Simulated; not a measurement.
# Al2O3 (R-3c): F_O, q = +1

Wanted: the geometry of F_O at charge +1 in Al2O3 (R-3c), and the states that it brings. We take a cell of 80 host atoms with 1 O taken out and 1 F put in.

Main program and level: unnamed code; plane-wave PAW DFT, PBEsol; relaxation and single points of a defect supercell at fixed charge in a uniform background.

## 1. Starting point

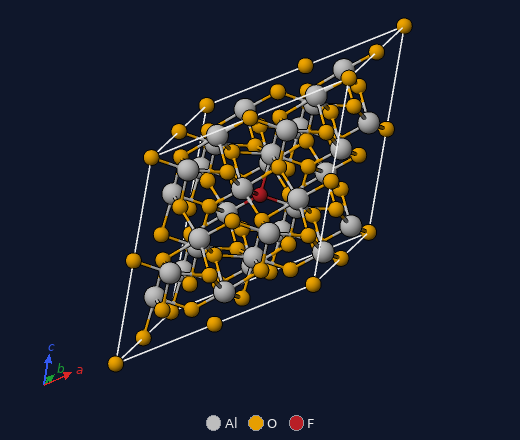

The cell as given, slightly off an axis (aluminium light grey, oxygen orange, fluorine red). Bonds to atoms that aren't drawn are left out. Some periodic images of atoms are drawn too.

The cell holds 80 atoms: 32 Al, 47 O and 1 F. Cell: a = 10.278 Å, b = 10.278 Å, c = 10.278 Å, α = 55.3°, β = 55.3°, γ = 55.3°. It derives from Al2O3 (space group R-3c). Nearest the centre at fractional (0.625, 0.278, 0.472): F49 at 0.00 Å, Al2 at 1.86 Å, Al41 at 1.86 Å, Al53 at 1.97 Å, Al54 at 1.97 Å, O16 at 2.53 Å, O80 at 2.53 Å, O58 at 2.62 Å. The cell carries charge +1.

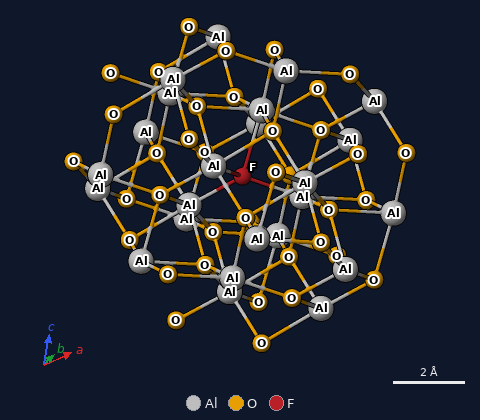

The atoms within 5 Å of the centre.

Structure file:

```xyz
80
Lattice="4.7733 2.7559 8.6752 -4.7733 2.7559 8.6752 0.0000 -5.5117 8.6752" Properties=species:S:1:pos:R:3 pbc="T T T"
Al    0.0000    0.0000    8.4317
Al    0.0000    0.0000   11.0876
Al    0.0000    0.0000    1.9253
Al    0.0000    0.0000    4.5811
O     0.9268   -1.3779    5.4220
O     1.6567    0.1137    7.5908
O    -1.6567   -0.1137    5.4220
O     0.7299    1.4916    5.4220
O    -0.7299   -1.4916    7.5908
O    -0.9268    1.3779    7.5908
Al    0.0000   -2.7559   12.7694
Al    0.0000   -2.7559   15.4252
Al    0.0000   -2.7559    6.2629
Al    0.0000   -2.7559    8.9188
O     0.9268   -4.1338    9.7597
O     1.6567   -2.6422   11.9285
O    -1.6567   -2.8696    9.7597
O     0.7299   -1.2642    9.7597
O    -0.7299   -4.2475   11.9285
O    -0.9268   -1.3779   11.9285
Al   -2.3867    1.3779   12.7694
Al   -2.3867    1.3779   15.4252
Al   -2.3867    1.3779    6.2629
Al   -2.3867    1.3779    8.9188
O    -1.4598    0.0000    9.7597
O    -0.7299    1.4916   11.9285
O    -4.0434    1.2642    9.7597
O    -1.6567    2.8696    9.7597
O    -3.1166   -0.1137   11.9285
O    -3.3135    2.7559   11.9285
Al   -2.3867   -1.3779   17.1070
Al   -2.3867   -1.3779   19.7628
Al   -2.3867   -1.3779   10.6005
Al   -2.3867   -1.3779   13.2564
O    -1.4598   -2.7559   14.0973
O    -0.7299   -1.2642   16.2661
O    -4.0434   -1.4916   14.0973
O    -1.6567    0.1137   14.0973
O    -3.1166   -2.8696   16.2661
O    -3.3135    0.0000   16.2661
Al    2.3867    1.3779   12.7694
Al    2.3867    1.3779   15.4252
Al    2.3867    1.3779    6.2629
Al    2.3867    1.3779    8.9188
O     3.3135    0.0000    9.7597
O     4.0434    1.4916   11.9285
O     0.7299    1.2642    9.7597
O     3.1166    2.8696    9.7597
F     1.6567   -0.1137   11.9285
O     1.4598    2.7559   11.9285
Al    2.3867   -1.3779   17.1070
Al    2.3867   -1.3779   19.7628
Al    2.3867   -1.3779   10.6005
Al    2.3867   -1.3779   13.2564
O     3.3135   -2.7559   14.0973
O     4.0434   -1.2642   16.2661
O     0.7299   -1.4916   14.0973
O     3.1166    0.1137   14.0973
O     1.6567   -2.8696   16.2661
O     1.4598    0.0000   16.2661
Al    0.0000    2.7559   17.1070
Al    0.0000    2.7559   19.7628
Al    0.0000    2.7559   10.6005
Al    0.0000    2.7559   13.2564
O     0.9268    1.3779   14.0973
O     1.6567    2.8696   16.2661
O    -1.6567    2.6422   14.0973
O     0.7299    4.2475   14.0973
O    -0.7299    1.2642   16.2661
O    -0.9268    4.1338   16.2661
Al    0.0000    0.0000   21.4446
Al    0.0000    0.0000   24.1004
Al    0.0000    0.0000   14.9382
Al    0.0000    0.0000   17.5940
O     0.9268   -1.3779   18.4349
O     1.6567    0.1137   20.6037
O    -1.6567   -0.1137   18.4349
O     0.7299    1.4916   18.4349
O    -0.7299   -1.4916   20.6037
O    -0.9268    1.3779   20.6037
```

Known beforehand: the electronic dielectric constant, (3.29, 3.29, 3.26), and the static one, (9.66, 9.66, 11.75), from a response run on this crystal (DFPT, PBEsol) at that run's own cell.

The cell's shortest repeat is 9.5 Å.

## 2. Relaxing the atoms, PBEsol

Each atom starts 0.05 Å or so off its site in a random direction: a symmetric start keeps its symmetry, and would miss off-centre moves and Jahn–Teller distortions. Forces are taken at one point at (¼, ¼, ¼). The cell holds 1 electron fewer than the neutral one, with a uniform background that keeps it neutral on the whole.

Contents of qp1.relax/input.yaml:

```yaml
crystal:
  lattice:
    - [2.38665266, 1.37793456, 4.33762254]
    - [-2.38665266, 1.37793456, 4.33762254]
    - [0.0, -2.75586912, 4.33762254]
  atoms:
    - { symbol: Al, position: [0.6479532, 0.6479532, 0.6479532] }
    - { symbol: Al, position: [0.8520468, 0.8520468, 0.8520468] }
    - { symbol: Al, position: [0.1479532, 0.1479532, 0.1479532] }
    - { symbol: Al, position: [0.3520468, 0.3520468, 0.3520468] }
    - { symbol: O, position: [0.44416831, 0.05583169, 0.75] }
    - { symbol: O, position: [0.94416831, 0.25, 0.55583169] }
    - { symbol: O, position: [0.05583169, 0.75, 0.44416831] }
    - { symbol: O, position: [0.75, 0.44416831, 0.05583169] }
    - { symbol: O, position: [0.25, 0.55583169, 0.94416831] }
    - { symbol: O, position: [0.55583169, 0.94416831, 0.25] }
  supercell: [2, 2, 2]
  defects: [{ substitution: { at: 48, symbol: F } }]
total_charge: 1
basis:
  ecutwfc: 420
  xc_grid: 2
hamiltonian:
  xc: pbesol
  pseudopotentials: { kind: paw, paw: { folder: soft_1 }, xc_functional: pbe }
kpoints:
  mp_grid: { grid: [1, 1, 1], shift: [0.25, 0.25, 0.25] }
scf:
  occupations: { method: fixed }
  max_iter: 100
output:
  forces: true
  charged_corrections: { epsilon: [3.29, 3.29, 3.26], static_epsilon: [9.66, 9.66, 11.75] }
relax:
  f_tol: 0.02
  max_steps: 80
  random_displacement: { amplitude: 0.05, seed: 6394 }
checkpoint:
  write: "../qp1.relax.run"
  compress: false
  write_wavefunctions: true
  write_every: 100000
```

Launch:

```bash
$ dft run input.yaml --threads 4 --pin off --max-ram 7536MiB --backend cpu --events-out ev --progress --plain --runs-dir out
```

Numbers of over 12 decimals in the logs are rounded to 6 here.

What it wrote:

```text
[... repeated set-up lines and file paths are left out, and long positions are rounded to six places ...]
Engine: dft, x86_64-unknown-linux-gnu
Pseudopotentials: kind: paw
Pseudopotential: Al, paw, valence charge 3, recommended cutoff 420 eV (normal), soft_1/Al.paw
Pseudopotential: O, paw, valence charge 6, recommended cutoff 420 eV (normal), soft_1/O.paw
Pseudopotential: F, paw, valence charge 7, recommended cutoff 420 eV (normal), soft_1/F.paw
Functional definition: PBEsol
  exchange = pbesol_x
  correlation = pbesol_c
Crystal: 80 atoms, lattice volume = 684.717 Å³
Basis set: ecut = 420 eV, 13355 PW (Γ), exchange–correlation on 144×144×144 points (8 copies of the dense FFT grid, shifted against one another)
Bands: 272, of which v1, the nominal top of the filled ones, is band 192 counted from 1 (191 counted from 0)
Symmetry: 1 space group operations
k-points: 1
Non-local potential: Al, projectors of the file, l = 0: 2, l = 1: 2, l = 2: 1
Non-local potential: O, projectors of the file, l = 0: 2, l = 1: 2, l = 2: 1
Non-local potential: F, projectors of the file, l = 0: 2, l = 1: 2, l = 2: 1
PAW form: soft (Blöchl's): semilocal exchange-correlation on the pseudo side does not see the compensation charge
PAW frozen core: Al, regenerated for the run's functional, and the local potential with it (the file was generated under x = pbe(κ = 0.804, μ = 0.219515), c = pbe(β = 0.066725))
PAW frozen core: O, regenerated for the run's functional, and the local potential with it (the file was generated under x = pbe(κ = 0.804, μ = 0.219515), c = pbe(β = 0.066725))
PAW frozen core: F, regenerated for the run's functional, and the local potential with it (the file was generated under x = pbe(κ = 0.804, μ = 0.219515), c = pbe(β = 0.066725))
PAW one-centre angular grid: Al, 110 points (default); XC on 64 Gauss nodes
PAW one-centre angular grid: O, 110 points (default); XC on 64 Gauss nodes
PAW one-centre angular grid: F, 110 points (default); XC on 64 Gauss nodes
Initial density: superposition of atomic densities (chi_scale 0.1, normalization cell, long waves kept (reshape's long-wave potential 0.28 eV rms))
Initial wavefunctions: pseudopotential atomic-orbital guess
Functional: x = pbesol(κ = 0.804, μ = 0.123457), c = pbesol(β = 0.046)
SCF iter   1: F=—  HF=-44112.872008 eV  |F-HF|=—  |Δ(HF+E_count)|=         —  Δρ=1.31e-1  dr2=1.20e2  ethr=3.10e-3  ⟨swp⟩=4.0  Hψ=817  notcnv=0  defer=78
preconditioner: auto → Resta (q_TF=auto, 2.478 Å⁻¹)  ε∞=3.3  [insulator: Δε(μ)=5.564 eV  Ē_g=18.424 eV  n_scr=174 (ndim 8)  ℏωp=27.8 eV  f_vac=0.000  ε∞_Penn≈3.3]
SCF iter   2: F=—  HF=-44079.933884 eV  |F-HF|=—  |Δ(HF+E_count)|=    3.29e1  Δρ=4.61e-2  dr2=8.93e0  ethr=3.10e-3  ⟨swp⟩=4.0  Hψ=624  notcnv=0  defer=78
SCF iter   3: F=—  HF=-44077.744765 eV  |F-HF|=—  |Δ(HF+E_count)|=    2.19e0  Δρ=2.24e-2  dr2=2.55e0  ethr=2.33e-3  ⟨swp⟩=2.0  Hψ=476  notcnv=0  defer=78
SCF iter   4: F=—  HF=-44077.125360 eV  |F-HF|=—  |Δ(HF+E_count)|=   6.19e-1  Δρ=7.29e-3  dr2=1.97e-1  ethr=6.65e-4  ⟨swp⟩=4.0  Hψ=393  notcnv=0  defer=78
SCF iter   5: F=—  HF=-44077.075742 eV  |F-HF|=—  |Δ(HF+E_count)|=   4.96e-2  Δρ=1.46e-3  dr2=1.03e-2  ethr=5.14e-5  ⟨swp⟩=2.0  Hψ=476  notcnv=0  defer=78
SCF iter   6: F=—  HF=-44077.078029 eV  |F-HF|=—  |Δ(HF+E_count)|=   2.29e-3  Δρ=5.08e-4  dr2=1.37e-3  ethr=2.68e-6  ⟨swp⟩=2.0  Hψ=474  notcnv=0  defer=78
SCF iter   7: F=—  HF=-44077.078273 eV  |F-HF|=—  |Δ(HF+E_count)|=   2.44e-4  Δρ=1.29e-4  dr2=1.29e-4  ethr=3.57e-7  ⟨swp⟩=2.0  Hψ=390  notcnv=0  defer=78
SCF iter   8: F=—  HF=-44077.078288 eV  |F-HF|=—  |Δ(HF+E_count)|=   1.55e-5  Δρ=4.18e-5  dr2=1.06e-5  ethr=3.35e-8  ⟨swp⟩=2.0  Hψ=359  notcnv=0  defer=78
SCF iter   9: F=-44077.078288 eV  HF=-44077.078290 eV  |F-HF|=1.25e-6  |Δ(HF+E_count)|=   1.47e-6  Δρ=1.97e-5  dr2=1.92e-6  ethr=2.60e-9  ⟨swp⟩=4.0  Hψ=682  notcnv=0
SCF 1 converged in 9 iterations: F = -44077.078288 eV  dr2 = 1.92e-6
  greatest PAW one-centre occupation: 0.929 electrons in one spin orbital (limit 2), on the F atom at site 48 (counted from 0), in its partial waves of l = 0
relax step   1: F+E_penalty+E_count = -44077.07828830 eV  Δ(F+E_penalty+E_count) = +0.000e0 eV  max|allowed force component| = 3.876e0 eV/Å  Δτ_max = 0.0000 Å  (9 SCF iters, dr2 threshold 1.00e-5 eV, accepted)
[... the SCF cycles and remarks between the steps are left out from here to the last step ...]
relax step   2: F+E_penalty+E_count = -44079.10466147 eV  Δ(F+E_penalty+E_count) = -2.026e0 eV  max|allowed force component| = 2.061e0 eV/Å  Δτ_max = 0.0828 Å  (6 SCF iters, dr2 threshold 1.00e-4 eV, accepted)
relax step   3: F+E_penalty+E_count = -44080.14336664 eV  Δ(F+E_penalty+E_count) = -1.039e0 eV  max|allowed force component| = 4.492e-1 eV/Å  Δτ_max = 0.1952 Å  (6 SCF iters, dr2 threshold 1.00e-4 eV, accepted)
relax step   4: F+E_penalty+E_count = -44080.16215566 eV  Δ(F+E_penalty+E_count) = -1.879e-2 eV  max|allowed force component| = 3.218e-2 eV/Å  Δτ_max = 0.0694 Å  (4 SCF iters, dr2 threshold 1.26e-5 eV, accepted)
SCF iter   1: F=—  HF=-44080.161845 eV  |F-HF|=—  |Δ(HF+E_count)|=         —  Δρ=1.28e-4  dr2=5.42e-5  ethr=1.23e-7  ⟨swp⟩=4.0  Hψ=532  notcnv=0  defer=78
SCF iter   2: F=—  HF=-44080.162316 eV  |F-HF|=—  |Δ(HF+E_count)|=   4.70e-4  Δρ=6.28e-5  dr2=1.22e-5  ethr=1.41e-8  ⟨swp⟩=2.0  Hψ=388  notcnv=0  defer=78
SCF iter   3: F=—  HF=-44080.162312 eV  |F-HF|=—  |Δ(HF+E_count)|=   3.05e-6  Δρ=1.76e-5  dr2=1.31e-6  ethr=3.17e-9  ⟨swp⟩=2.0  Hψ=377  notcnv=0  defer=78
SCF iter   4: F=-44080.162312 eV  HF=-44080.162312 eV  |F-HF|=1.12e-8  |Δ(HF+E_count)|=   2.68e-7  Δρ=4.37e-6  dr2=8.94e-8  ethr=2.60e-11  ⟨swp⟩=3.0  Hψ=995  notcnv=0
SCF 5 converged in 4 iterations: F = -44080.162312 eV  dr2 = 8.94e-8
relax step   5: F+E_penalty+E_count = -44080.16231220 eV  Δ(F+E_penalty+E_count) = -1.565e-4 eV  max|allowed force component| = 3.278e-3 eV/Å  Δτ_max = 0.0043 Å  (4 SCF iters, accepted)
NSCF: frozen V_eff on 1 k-points
the band table was solved once a step of the walk had ended and its energy, with any forces and stress, was formed, with the checks that follow a solve (1418 applications of the Hamiltonian). They found nothing against the state; [...]
SCF converged after 4 iterations
Free energy (F): -44080.162312 eV
Harris-Foulkes:  -44080.162312 eV  (|F-HF|=1.12e-8)
Internal energy: -44080.162312 eV  (E = F + TS)
E sigma→0 (E₀):  -44080.162312 eV
Fermi energy:    7.455808 eV
--- Per-component energies (eV) ---
  E_band       = 422.722488
  E_kinetic    = 9104.643307
  E_local      = -15931.297498  (includes V_loc(G=0)·N_el)
  E_nonlocal   = 2859.222302
  E_hartree    = 6025.708749
  E_xc         = -4674.764835
  E_vxc        = -5408.163855  (∫ρ·V_xc dr)
  E_paw        = -22218.364096  (= ΣΔE_a)
  E_vpaw       = -2253.137873  (= ΣTr[D̂ρ^β])
  E_aug_tail   = 0.037956  (compensation charges beyond the density's cutoff)
  E_ewald      = -19247.661621
  E_core_change = 2.313425  (= ΣΔE_core)
  E_smearing   = -0.000000  (= −TS)
  E_closure    = -0.000000  (closes the sum)
  E_deformation_potential = 18.546016  (in the stress; not in F)
  Σ components = -44080.162312   (vs F -44080.162312, Δ=0.00e0)
--- Forces (eV/Å), atoms counted from 1 ---
  atom   1  Al    -0.00038769    -0.00004839    -0.00056677
  atom   2  Al    -0.00038607     0.00029907     0.00000549
  [... 13 atoms left out ...]
  atom  16  O     -0.00028638     0.00074196     0.00005956
  [... 1 atom left out ...]
  atom  18  O     -0.00015166     0.00026217    -0.00016789
  [... 22 atoms left out ...]
  atom  41  Al    -0.00006804     0.00034849     0.00038703
  [... 3 atoms left out ...]
  atom  45  O      0.00032604     0.00038045    -0.00073891
  [... 3 atoms left out ...]
  atom  49  F      0.00181442    -0.00328010    -0.00044532
  [... 3 atoms left out ...]
  atom  53  Al    -0.00055145    -0.00026311    -0.00085819
  atom  54  Al     0.00020107     0.00043678     0.00137255
  [... 3 atoms left out ...]
  atom  58  O     -0.00014855     0.00027434    -0.00002875
  [... 21 atoms left out ...]
  atom  80  O     -0.00055420     0.00068651    -0.00015053
  max |Σ_I F_I| component: 2.04e-4 eV/Å
--- Charged-cell corrections in eV (Makov–Payne, q = +1.000 e, ε = [9.660, 9.660, 11.750]) ---
  F (periodic)     = -44080.162312  (uncorrected; the corrections below are reported, never added to it)
  E_corr1          = +0.228800  (monopole, q²α_M/2ε̄L, of the cell on which ε is isotropic)
  F Makov-Payne    = -44079.933513  (F + E_corr1; no measured alignment; for a localised charge, not one spread in a band: unchecked)
  no potential alignment in this run, which stands beside a crystal: run the host's input off dft write-host-input, and read the two finished runs by dft place-levels (neither reads a slab, a wire or a sheet, whose cell leaves a vacuum)
--- Band table (eV) ---
  k-point 0: bands = ["-16.4942", "-11.4899", "-10.9886", "-10.6061", [... 264 left out ...] "20.4512", "20.5140", "20.5578", "20.6580"]
--- Relaxed structure (5 steps of the walk, 5 accepted, 0 SCFs on fresh bases) ---
  F+E_penalty+E_count = -44080.16231220 eV   max|allowed force component| = 3.278e-3 eV/Å
  atoms:
    - { symbol: Al, position: [0.323070, 0.322202, 0.322372] }
    - { symbol: Al, position: [0.411937, 0.435194, 0.421338] }
    [... 13 atoms left out ...]
    - { symbol: O, position: [0.476195, 0.126332, 0.771283] }
    [... 1 atom left out ...]
    - { symbol: O, position: [0.377713, 0.222416, 0.527692] }
    [... 22 atoms left out ...]
    - { symbol: Al, position: [0.838443, 0.328358, 0.314500] }
    [... 3 atoms left out ...]
    - { symbol: O, position: [0.719483, 0.031540, 0.377460] }
    [... 3 atoms left out ...]
    - { symbol: F, position: [0.625192, 0.289926, 0.459776] }
    [... 3 atoms left out ...]
    - { symbol: Al, position: [0.570112, 0.061546, 0.581273] }
    - { symbol: Al, position: [0.680268, 0.168421, 0.688146] }
    [... 3 atoms left out ...]
    - { symbol: O, position: [0.872670, 0.222004, 0.527281] }
    [... 21 atoms left out ...]
    - { symbol: O, position: [0.774185, 0.978412, 0.623364] }
```

Elapsed: 60 s, on 4 threads of Intel Xeon Platinum 8175M at 2.50GHz (Skylake/Cascade Lake), shared host; peak memory 1.4 GiB; 3.5 min of CPU time.

Step by step:

```csv
step,energy less that of the first step (eV),largest force component (eV/Å)
1,0.0000,3.8764
2,-2.0264,2.0606
3,-3.0651,0.4492
4,-3.0839,0.0322
5,-3.0840,0.0033
```

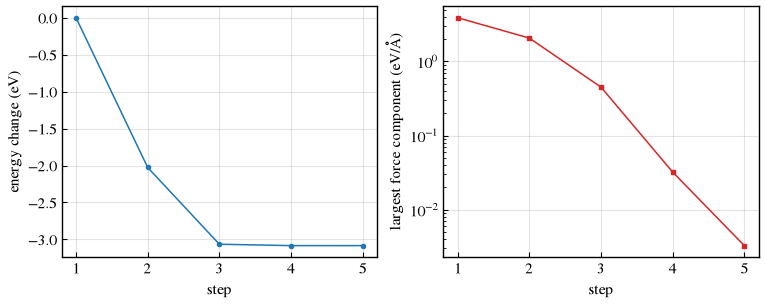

Energy and largest force along the relaxation.

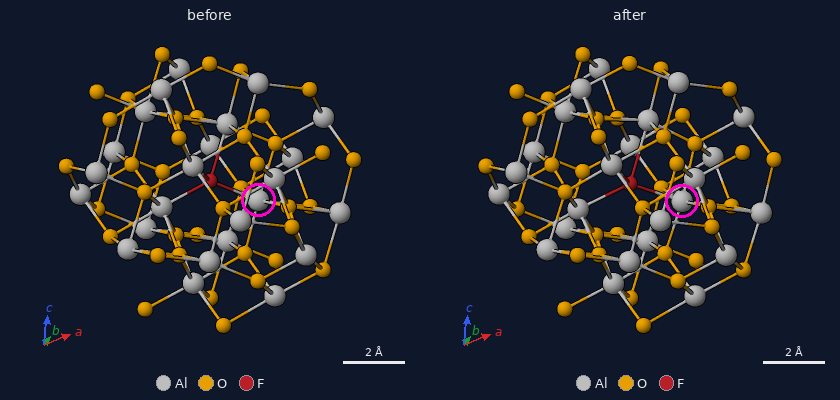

Before and after: the atoms that start within 5 Å of the centre. Al41, which moves most, is ringed if it is among them.

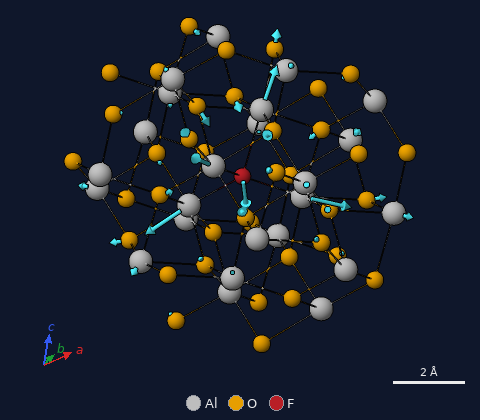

Displacements in the relaxation from the typed sites near the centre, exaggerated, the mean shift taken out; the longest in the cell stands for 0.14 Å.

The atoms that moved most (Å, from the sites as typed, ahead of the random displacement, the mean shift of all atoms taken out):

```csv
atom,dx,dy,dz,length
Al41,0.044,0.107,0.082,0.142
Al2,-0.115,0.015,-0.082,0.142
F49,-0.060,0.104,0.000,0.120
Al53,0.037,-0.083,-0.077,0.119
Al54,0.053,-0.074,0.077,0.119
O16,0.010,0.054,-0.009,0.056
O80,-0.052,0.019,0.009,0.056
O77,0.022,-0.040,-0.019,0.049
```

The largest force component ends at 0.0033 eV/Å, within the tolerance of 0.02 eV/Å. The energy fell by 3.08 eV, counted from the randomly displaced start.

Neighbours of F49 at the end:

```csv
atom,distance (Å)
Al41,1.945
Al2,1.945
Al54,2.182
Al53,2.183
O16,2.579
O80,2.579
O58,2.622
O18,2.622
O65,2.652
O47,2.652
```

[end of part 1 of 2]

[Logs are printed without paths, hosts, clocks, repeated set-up lines and the standing remarks that a program may print on its own settings, such as how far it seeks lower states.]

[Hosts, paths, dates, database ids (printed as entryN), source tags and the programs' standing remarks are cut or masked in the printed files.]

[A defect's name tells the site on which it was built; relaxed atoms can leave that site.]

[For some hosts the program warned that the k-mesh of the response run may be too coarse for force constants and the static dielectric constant; such warnings are not shown here.]
